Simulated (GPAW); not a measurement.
# SnS2 (Berndtite-2T): what the settings do to the optical spectrum

Settings are changed, step by step, from a base run on SnS2 (Berndtite-2T). The cell comes from an older database entry, whose edges can differ from later determinations, mostly by under a per cent.

Main program and level: GPAW 26.7.0; DFT, PBE, plane-wave PAW (GPAW data sets), scalar-relativistic, RPA, optical limit.

The database entry behind the starting cell differs from later determinations by our own check (c about 0.5 % short), so it need not match the best structure at ambient conditions.

## (1) Starting point

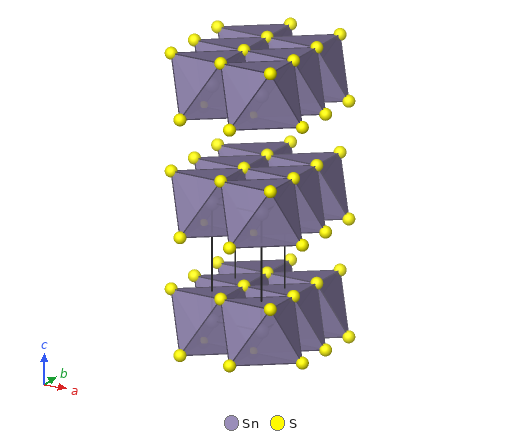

The starting structure, seen slightly off an axis (tin purple, sulfur yellow). 1×2×2 cells are drawn. Some periodic images of atoms are drawn too.

Coordinates:

```xyz
3
Lattice="3.6390 0.0000 0.0000 -1.8195 3.1515 0.0000 0.0000 0.0000 5.8680" Properties=species:S:1:pos:R:3 pbc="T T T"
Sn    0.0000    0.0000    0.0000
S     1.8195    1.0505    4.4010
S     0.0000    2.1010    1.4670
```

## (2) Bands for the response

The response needs many more empty bands than the density does.

This step: DFT, PBE, plane-wave PAW (GPAW data sets), scalar-relativistic, bands at fixed density (GPAW 26.7.0).

nscf.py reads:

```python
from ase.dft.bandgap import bandgap
from gpaw import GPAW, FermiDirac

calc = GPAW('gs.gpw').fixed_density(kpts={'size': (12, 12, 5), 'gamma': True}, nbands=69, convergence={'bands': 63},
                                    occupations=FermiDirac(0.001), txt='nscf.txt')
print('gap (eV)', bandgap(calc, output=None)[0])
print('direct gap (eV)', bandgap(calc, direct=True, output=None)[0])
print('top band over the Fermi level (eV)', min(calc.get_eigenvalues(kpt=k)[62] for k in range(len(calc.get_ibz_k_points()))) - calc.get_fermi_level())
calc.write('full.gpw', mode='all')
```

Launch:

```bash
$ OMP_NUM_THREADS=1 python nscf.py
```

Numbers of over 12 decimals in the logs are rounded to 6 here.

What it wrote:

```text
Diagonalizing LCAO Hamiltonian
Converting LCAO to pw mode
convergence criteria:
- Maximum integral of absolute [eigenst]ate change: 4e-08 eV^2 / valence electron
maximum number of iterations: 150

SCF iterations
|iter     |      energy | eigst |  dens |
|iter:   1||             | +3.83 |       |
|iter:   2||             | +2.60 |       |
|iter:   3||             | +1.43 |       |
[...]
|iter:  18||             | -6.95 |       |
|iter:  19||             | -7.23 |       |
|iter:  20||             | -7.46c|       |
SCF steps: 20
  __  _  _
 | _ |_)|_||  |
 |__||  | ||/\| - 26.7.0

Versions:
  Python: 3.12.14
  ASE:    3.29.0
  Numpy:  2.5.5
  Scipy:  1.18.1
  Libxc:  7.0.0

Input parameters:
  mode=PW(ecut=500.0),
  convergence={'bands': 63},
  gpts=array([20, 20, 32]),
  kpts=MonkhorstPack(size=(12, 12, 5), gamma=True),
  maxiter=150,
  nbands=69,
  occupations=Occupations(name='fermi-dirac', width=0.001, fixmagmom=False),
  parallel={},
  xc=XC(name='PBE')

--- standard output ---
gap (eV) 1.465566
direct gap (eV) 1.958815
top band over the Fermi level (eV) 38.698703
```

Elapsed: 3.8 min, on 1 thread of Arm Neoverse V2, shared host; peak memory 0.33 GiB.

Read-outs, printed or worked out from the files:

* gap on the k-mesh: 1.466 eV
* direct gap on the mesh: 1.959 eV

## (3) Dielectric function, RPA

Local fields let the induced charge screen the field inside the cell, which as a rule lowers ε, most along directions where the density is uneven.

This step: DFT, PBE, plane-wave PAW (GPAW data sets), scalar-relativistic, RPA, optical limit (GPAW 26.7.0).

df.py reads:

```python
from gpaw.response.df import DielectricFunction

df = DielectricFunction('full.gpw', frequencies={'type': 'nonlinear', 'domega0': 0.03, 'omega2': 8},
                        ecut=50,
                        eta=0.15,
                        nbands=63,
                        txt='df.txt')
for direction in ['x', 'z']:
    df.get_dielectric_function(xc='RPA', direction=direction, filename=f'df_{direction}.csv')
```

Launch:

```bash
$ OMP_NUM_THREADS=1 python df.py
```

What it wrote:

```text
Using integrator: PointIntegrator
NonLinearFrequencyDescriptor(from 0.000 to 63.696 eV, 495 points)
Nonperiodic BCs:  [False False False]
Using integrator: PointIntegrator
NonLinearFrequencyDescriptor(from 0.000 to 63.696 eV, 495 points)
Nonperiodic BCs:  [False False False]

Calculating chi0 body with:
    Ground state adapter containing:
    Number of spins: 1
    Number of kpoints: 720
    Number of irreducible kpoints: 81
    Number of completely occupied states: 13
    Number of partially occupied states: 13

    Linear response parametrization:
    q_c: [0.0, 0.0, 0.0]
[...]
Calculating chi0 optical extensions with:
    Ground state adapter containing:
    Number of spins: 1
    Number of kpoints: 720
    Number of irreducible kpoints: 81
    Number of completely occupied states: 13
    Number of partially occupied states: 13

    Linear response parametrization:
    Number of frequency points: 495
    Planewave cutoff: 50.0
    Number of bands: 63
    Number of planewaves: 55
    Broadening (eta): 0.15
Integrating chi0 head and wings.

Symmetries of q_c:
    Direct symmetries (Uq -> q): 12
    Indirect symmetries (TUq -> q): 0
In total 12 allowed symmetries.

81 groups of equivalent kpoints. 88.75% reduction.

Integral kind: spectral function wings
```

It took 24 s on 1 thread; peak memory 0.3 GiB.

Numbers from this step:

```
electronic dielectric constant ε∞, mean over x, y and z (by symmetry where fewer were run) : 7.233
main peak of Im epsilon, first axis                                                        : 5.510 eV
```

The Im ε has structure finer than the step of the table below, so its rows give means over 1 eV, whole bins alone (the curve runs from 0 to 14.0 eV). Peaks (eV: height): E ∥ x 4.9: 12.6, 5.5: 13.7; E ∥ z 2.4: 5.49, 5.7: 5.34, 9.8: 6.09.

Values under the direct gap are tails of Lorentzian lines. Im ε against photon energy; means over each step:

```tsv
photon energy (eV)	E ∥ x	E ∥ z
1	0.136	0.143
2	1.11	2.40
3	3.83	3.63
4	8.68	1.29
5	11.7	2.30
6	9.61	4.89
7	6.58	4.55
8	3.74	3.82
9	3.55	4.16
10	2.68	5.82
11	1.87	4.27
12	1.41	3.32
13	1.08	2.11
```

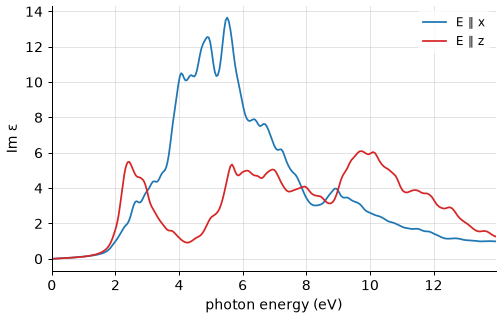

Im ε against photon energy.

## (4) Scissors of 0.4 eV

The gap is opened by hand; the transitions move up and the static response falls.

Edit df.py of step 3 so:

```diff
@@ -6,2 +6,3 @@
                         nbands=63,
+                        eshift=0.4,
                         txt='df.txt')
```

Launch:

```bash
$ OMP_NUM_THREADS=1 python df.py
```

What it wrote:

```text
Using integrator: PointIntegrator
NonLinearFrequencyDescriptor(from 0.000 to 63.696 eV, 495 points)
Nonperiodic BCs:  [False False False]
Using integrator: PointIntegrator
NonLinearFrequencyDescriptor(from 0.000 to 63.696 eV, 495 points)
Nonperiodic BCs:  [False False False]

Calculating chi0 body with:
    Ground state adapter containing:
    Number of spins: 1
    Number of kpoints: 720
    Number of irreducible kpoints: 81
    Number of completely occupied states: 13
    Number of partially occupied states: 13

    Linear response parametrization:
    q_c: [0.0, 0.0, 0.0]
[...]
Calculating chi0 optical extensions with:
    Ground state adapter containing:
    Number of spins: 1
    Number of kpoints: 720
    Number of irreducible kpoints: 81
    Number of completely occupied states: 13
    Number of partially occupied states: 13

    Linear response parametrization:
    Number of frequency points: 495
    Planewave cutoff: 50.0
    Number of bands: 63
    Number of planewaves: 55
    Broadening (eta): 0.15
Integrating chi0 head and wings.

Symmetries of q_c:
    Direct symmetries (Uq -> q): 12
    Indirect symmetries (TUq -> q): 0
In total 12 allowed symmetries.

81 groups of equivalent kpoints. 88.75% reduction.

Integral kind: spectral function wings
```

Elapsed: 22 s, on 1 thread; peak memory 0.31 GiB.

Read-outs, printed or worked out from the files:

| Quantity | Value |
| --- | --- |
| electronic dielectric constant ε∞, mean over x, y and z (by symmetry where fewer were run) | 6.779 |
| main peak of Im epsilon, first axis | 5.911 eV |

The Im ε, E ∥ x has structure finer than the step of the table below, so its rows give means over 1 eV, whole bins alone (the curve runs from 0 to 14.0 eV). Peaks (eV: height): base run 4.9: 12.6, 5.5: 13.7; scissors of 0.4 eV 5.3: 12.6, 5.9: 13.7.

The runs together, line E ∥ x. The Im ε, E ∥ x by photon energy; means over each step:

```tsv
photon energy (eV)	base run	scissors of 0.4 eV
1	0.136	0.0915
2	1.11	0.467
3	3.83	2.79
4	8.68	6.37
5	11.7	11.2
6	9.61	11.1
7	6.58	7.42
8	3.74	4.86
9	3.55	3.42
10	2.68	3.11
11	1.87	2.15
12	1.41	1.62
13	1.08	1.16
```

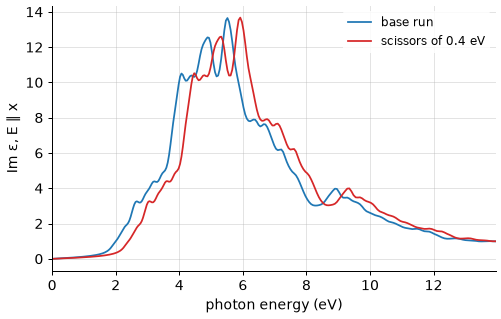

Im ε, E ∥ x, plotted against photon energy.

ε∞ goes from 7.23 to 6.78 and the main peak goes from 5.51 to 5.91 eV, at about the same cost with the bands' step included (this step alone took 22 s, against 24 s).

## (5) Scissors of 0.8 eV

Edit df.py of step 4 so:

```diff
@@ -6,3 +6,3 @@
                         nbands=63,
-                        eshift=0.4,
+                        eshift=0.8,
                         txt='df.txt')
```

Launch:

```bash
$ OMP_NUM_THREADS=1 python df.py
```

What it wrote:

```text
Using integrator: PointIntegrator
NonLinearFrequencyDescriptor(from 0.000 to 63.696 eV, 495 points)
Nonperiodic BCs:  [False False False]
Using integrator: PointIntegrator
NonLinearFrequencyDescriptor(from 0.000 to 63.696 eV, 495 points)
Nonperiodic BCs:  [False False False]

Calculating chi0 body with:
    Ground state adapter containing:
    Number of spins: 1
    Number of kpoints: 720
    Number of irreducible kpoints: 81
    Number of completely occupied states: 13
    Number of partially occupied states: 13

    Linear response parametrization:
    q_c: [0.0, 0.0, 0.0]
[...]
Calculating chi0 optical extensions with:
    Ground state adapter containing:
    Number of spins: 1
    Number of kpoints: 720
    Number of irreducible kpoints: 81
    Number of completely occupied states: 13
    Number of partially occupied states: 13

    Linear response parametrization:
    Number of frequency points: 495
    Planewave cutoff: 50.0
    Number of bands: 63
    Number of planewaves: 55
    Broadening (eta): 0.15
Integrating chi0 head and wings.

Symmetries of q_c:
    Direct symmetries (Uq -> q): 12
    Indirect symmetries (TUq -> q): 0
In total 12 allowed symmetries.

81 groups of equivalent kpoints. 88.75% reduction.

Integral kind: spectral function wings
```

It took 23 s on 1 thread; peak memory 0.3 GiB.

This step gave:

- electronic dielectric constant ε∞, mean over x, y and z (by symmetry where fewer were run): 6.399
- main peak of Im epsilon, first axis: 6.309 eV

The Im ε, E ∥ x has structure finer than the step of the table below, so its rows give means over 1 eV, whole bins alone (the curve runs from 0 to 14.0 eV). Peaks (eV: height): base run 4.9: 12.6, 5.5: 13.7; scissors of 0.8 eV 5.7: 12.6, 6.3: 13.7.

The runs together, line E ∥ x. The Im ε, E ∥ x by photon energy; means over each step:

```tsv
photon energy (eV)	base run	scissors of 0.8 eV
1	0.136	0.0669
2	1.11	0.214
3	3.83	1.68
4	8.68	4.31
5	11.7	9.85
6	9.61	12.1
7	6.58	8.59
8	3.74	6.09
9	3.55	3.47
10	2.68	3.55
11	1.87	2.50
12	1.41	1.79
13	1.08	1.33
```

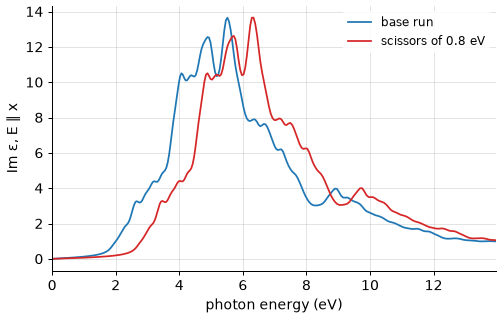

Im ε, E ∥ x against photon energy.

ε∞ goes from 7.23 to 6.40 and the main peak goes from 5.51 to 6.31 eV, at about the same cost with the bands' step included (this step alone took 23 s, against 24 s).

## (6) Scissors of 1.2 eV

Edit df.py of step 5 so:

```diff
@@ -6,3 +6,3 @@
                         nbands=63,
-                        eshift=0.8,
+                        eshift=1.2,
                         txt='df.txt')
```

Launch:

```bash
$ OMP_NUM_THREADS=1 python df.py
```

What it wrote:

```text
Using integrator: PointIntegrator
NonLinearFrequencyDescriptor(from 0.000 to 63.696 eV, 495 points)
Nonperiodic BCs:  [False False False]
Using integrator: PointIntegrator
NonLinearFrequencyDescriptor(from 0.000 to 63.696 eV, 495 points)
Nonperiodic BCs:  [False False False]

Calculating chi0 body with:
    Ground state adapter containing:
    Number of spins: 1
    Number of kpoints: 720
    Number of irreducible kpoints: 81
    Number of completely occupied states: 13
    Number of partially occupied states: 13

    Linear response parametrization:
    q_c: [0.0, 0.0, 0.0]
[...]
Calculating chi0 optical extensions with:
    Ground state adapter containing:
    Number of spins: 1
    Number of kpoints: 720
    Number of irreducible kpoints: 81
    Number of completely occupied states: 13
    Number of partially occupied states: 13

    Linear response parametrization:
    Number of frequency points: 495
    Planewave cutoff: 50.0
    Number of bands: 63
    Number of planewaves: 55
    Broadening (eta): 0.15
Integrating chi0 head and wings.

Symmetries of q_c:
    Direct symmetries (Uq -> q): 12
    Indirect symmetries (TUq -> q): 0
In total 12 allowed symmetries.

81 groups of equivalent kpoints. 88.75% reduction.

Integral kind: spectral function wings
```

Elapsed: 22 s, on 1 thread; peak memory 0.31 GiB.

Numbers from this step:

* electronic dielectric constant ε∞, mean over x, y and z (by symmetry where fewer were run): 6.073
* main peak of Im epsilon, first axis: 6.712 eV

The Im ε, E ∥ x has structure finer than the step of the table below, so its rows give means over 1 eV, whole bins alone (the curve runs from 0 to 14.0 eV). Peaks (eV: height): base run 4.9: 12.6, 5.5: 13.7; scissors of 1.2 eV 6.1: 12.6, 6.7: 13.7.

The runs together, line E ∥ x. Table of Im ε, E ∥ x by photon energy; means over each step:

```tsv
photon energy (eV)	base run	scissors of 1.2 eV
1	0.136	0.0513
2	1.11	0.140
3	3.83	0.760
4	8.68	3.35
5	11.7	7.58
6	9.61	11.3
7	6.58	10.6
8	3.74	7.13
9	3.55	4.28
10	2.68	3.53
11	1.87	2.93
12	1.41	2.02
13	1.08	1.54
```

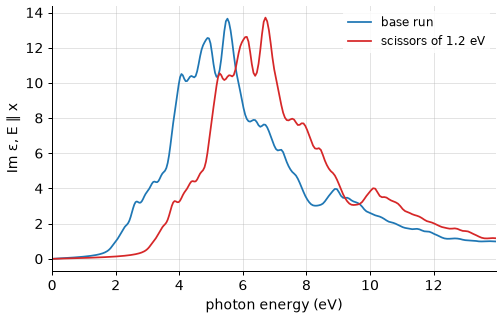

Im ε, E ∥ x against photon energy.

ε∞ goes from 7.23 to 6.07 and the main peak goes from 5.51 to 6.71 eV, at about the same cost with the bands' step included (this step alone took 22 s, against 24 s).

## (7) Scissors of 1.6 eV

A scissors shift moves all empty bands up rigidly, as a cheap stand-in for the quasiparticle correction.

Edit df.py of step 6 so:

```diff
@@ -6,3 +6,3 @@
                         nbands=63,
-                        eshift=1.2,
+                        eshift=1.6,
                         txt='df.txt')
```

Launch:

```bash
$ OMP_NUM_THREADS=1 python df.py
```

What it wrote:

```text
Using integrator: PointIntegrator
NonLinearFrequencyDescriptor(from 0.000 to 63.696 eV, 495 points)
Nonperiodic BCs:  [False False False]
Using integrator: PointIntegrator
NonLinearFrequencyDescriptor(from 0.000 to 63.696 eV, 495 points)
Nonperiodic BCs:  [False False False]

Calculating chi0 body with:
    Ground state adapter containing:
    Number of spins: 1
    Number of kpoints: 720
    Number of irreducible kpoints: 81
    Number of completely occupied states: 13
    Number of partially occupied states: 13

    Linear response parametrization:
    q_c: [0.0, 0.0, 0.0]
[...]
Calculating chi0 optical extensions with:
    Ground state adapter containing:
    Number of spins: 1
    Number of kpoints: 720
    Number of irreducible kpoints: 81
    Number of completely occupied states: 13
    Number of partially occupied states: 13

    Linear response parametrization:
    Number of frequency points: 495
    Planewave cutoff: 50.0
    Number of bands: 63
    Number of planewaves: 55
    Broadening (eta): 0.15
Integrating chi0 head and wings.

Symmetries of q_c:
    Direct symmetries (Uq -> q): 12
    Indirect symmetries (TUq -> q): 0
In total 12 allowed symmetries.

81 groups of equivalent kpoints. 88.75% reduction.

Integral kind: spectral function wings
```

Elapsed: 22 s, on 1 thread; peak memory 0.31 GiB.

This step gave:

```
electronic dielectric constant ε∞, mean over x, y and z (by symmetry where fewer were run) : 5.790
main peak of Im epsilon, first axis                                                        : 7.109 eV
```

The Im ε, E ∥ x has structure finer than the step of the table below, so its rows give means over 1 eV, whole bins alone (the curve runs from 0 to 14.0 eV). Peaks (eV: height): base run 4.9: 12.6, 5.5: 13.7; scissors of 1.6 eV 6.5: 12.7, 7.1: 13.7.

The runs together, line E ∥ x. The Im ε, E ∥ x by photon energy; means over each step:

```tsv
photon energy (eV)	base run	scissors of 1.6 eV
1	0.136	0.0405
2	1.11	0.103
3	3.83	0.316
4	8.68	2.24
5	11.7	5.18
6	9.61	10.8
7	6.58	11.8
8	3.74	7.96
9	3.55	5.52
10	2.68	3.40
11	1.87	3.38
12	1.41	2.34
13	1.08	1.72
```

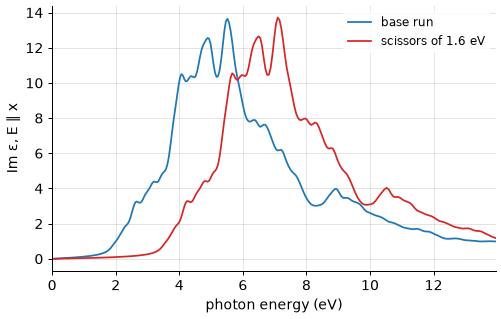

Im ε, E ∥ x, plotted against photon energy.

ε∞ goes from 7.23 to 5.79 and the main peak goes from 5.51 to 7.11 eV, at about the same cost with the bands' step included (this step alone took 22 s, against 24 s).

## (8) Scissors of 2 eV

Edit df.py of step 7 so:

```diff
@@ -6,3 +6,3 @@
                         nbands=63,
-                        eshift=1.6,
+                        eshift=2.0,
                         txt='df.txt')
```

Launch:

```bash
$ OMP_NUM_THREADS=1 python df.py
```

What it wrote:

```text
Using integrator: PointIntegrator
NonLinearFrequencyDescriptor(from 0.000 to 63.696 eV, 495 points)
Nonperiodic BCs:  [False False False]
Using integrator: PointIntegrator
NonLinearFrequencyDescriptor(from 0.000 to 63.696 eV, 495 points)
Nonperiodic BCs:  [False False False]

Calculating chi0 body with:
    Ground state adapter containing:
    Number of spins: 1
    Number of kpoints: 720
    Number of irreducible kpoints: 81
    Number of completely occupied states: 13
    Number of partially occupied states: 13

    Linear response parametrization:
    q_c: [0.0, 0.0, 0.0]
[...]
Calculating chi0 optical extensions with:
    Ground state adapter containing:
    Number of spins: 1
    Number of kpoints: 720
    Number of irreducible kpoints: 81
    Number of completely occupied states: 13
    Number of partially occupied states: 13

    Linear response parametrization:
    Number of frequency points: 495
    Planewave cutoff: 50.0
    Number of bands: 63
    Number of planewaves: 55
    Broadening (eta): 0.15
Integrating chi0 head and wings.

Symmetries of q_c:
    Direct symmetries (Uq -> q): 12
    Indirect symmetries (TUq -> q): 0
In total 12 allowed symmetries.

81 groups of equivalent kpoints. 88.75% reduction.

Integral kind: spectral function wings
```

Wall time 22 s (1 thread); peak memory 0.3 GiB.

Numbers from this step:

| Quantity | Value |
| --- | --- |
| electronic dielectric constant ε∞, mean over x, y and z (by symmetry where fewer were run) | 5.542 |
| main peak of Im epsilon, first axis | 7.510 eV |

The Im ε, E ∥ x has structure finer than the step of the table below, so its rows give means over 1 eV, whole bins alone (the curve runs from 0 to 14.0 eV). Peaks (eV: height): base run 4.9: 12.6, 5.5: 13.7; scissors of 2 eV 6.9: 12.6, 7.5: 13.7.

The runs together, line E ∥ x. Im ε, E ∥ x against photon energy; means over each step:

```tsv
photon energy (eV)	base run	scissors of 2 eV
1	0.136	0.0328
2	1.11	0.0792
3	3.83	0.184
4	8.68	1.15
5	11.7	3.87
6	9.61	8.75
7	6.58	11.8
8	3.74	9.72
9	3.55	6.70
10	2.68	3.83
11	1.87	3.61
12	1.41	2.74
13	1.08	1.91
```

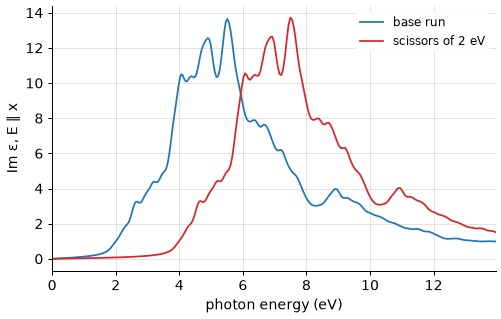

Im ε, E ∥ x, plotted against photon energy.

ε∞ goes from 7.23 to 5.54 and the main peak goes from 5.51 to 7.51 eV, at about the same cost with the bands' step included (this step alone took 22 s, against 24 s).

## (9) Cost and result

Times include the step that made the bands; memory is that of the last step alone.

Times are for 1 thread of Arm Neoverse V2, shared host. The series side by side:

```tsv
no.	run	electronic dielectric constant ε∞, mean over x, y and z (by symmetry where fewer were run)	main peak of Im epsilon, first axis (eV)	time	memory (GiB)
1	dielectric function, RPA	7.233	5.510	4.2 min	0.3
2	scissors of 0.4 eV	6.779	5.911	4.2 min	0.31
3	scissors of 0.8 eV	6.399	6.309	4.2 min	0.3
4	scissors of 1.2 eV	6.073	6.712	4.2 min	0.31
5	scissors of 1.6 eV	5.790	7.109	4.2 min	0.31
6	scissors of 2 eV	5.542	7.510	4.2 min	0.3
```

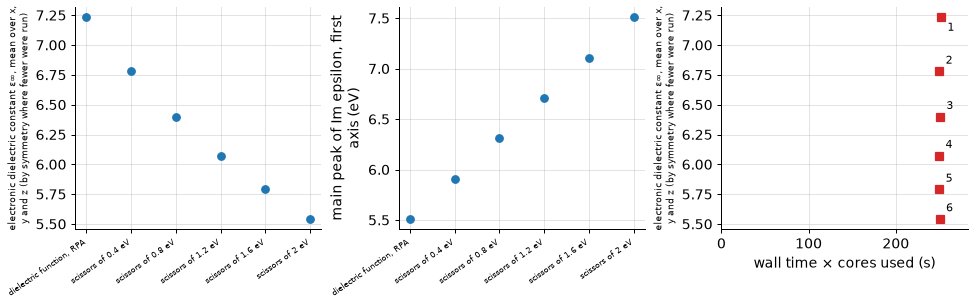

The series as plots; the last panel sets the first result against cost, with the runs numbered as in the table.

## (10) Summary of results

```
electronic dielectric constant ε∞, mean over x, y and z (by symmetry where fewer were run) (RPA) : 7.23
main peak of Im epsilon, first axis                                                              : 5.51 eV
```

What this shows: ε∞ moves most in “scissors of 2 eV” (-23 %), “scissors of 1.6 eV” (-20 %) and “scissors of 1.2 eV” (-16 %). On the mesh the gap is 1.47 eV and the least direct gap 1.96 eV, so on this mesh the band edges lie at different points. Across the runs of step 9 the electronic dielectric constant ε∞, mean over x, y and z (by symmetry where fewer were run) runs from 5.54 (scissors of 2 eV) to 7.23 (dielectric function, RPA). Excitons and phonon-assisted transitions are missing; PBE gaps are as a rule too small, which pulls the onset down and ε∞ up. Spin-orbit coupling is left out although heavy atoms are present. The sum runs over mesh points, so small or evenly spaced maxima can still be ripples of the mesh.

[Machine, clock and banner lines and Python warnings are left out of the logs.]

[Logs are printed without paths, hosts, clocks, repeated set-up lines and the standing remarks that a program may print on its own settings, such as how far it seeks lower states.]

[Hosts, paths, dates, database ids (printed as entryN), source tags and the programs' standing remarks are cut or masked in the printed files.]
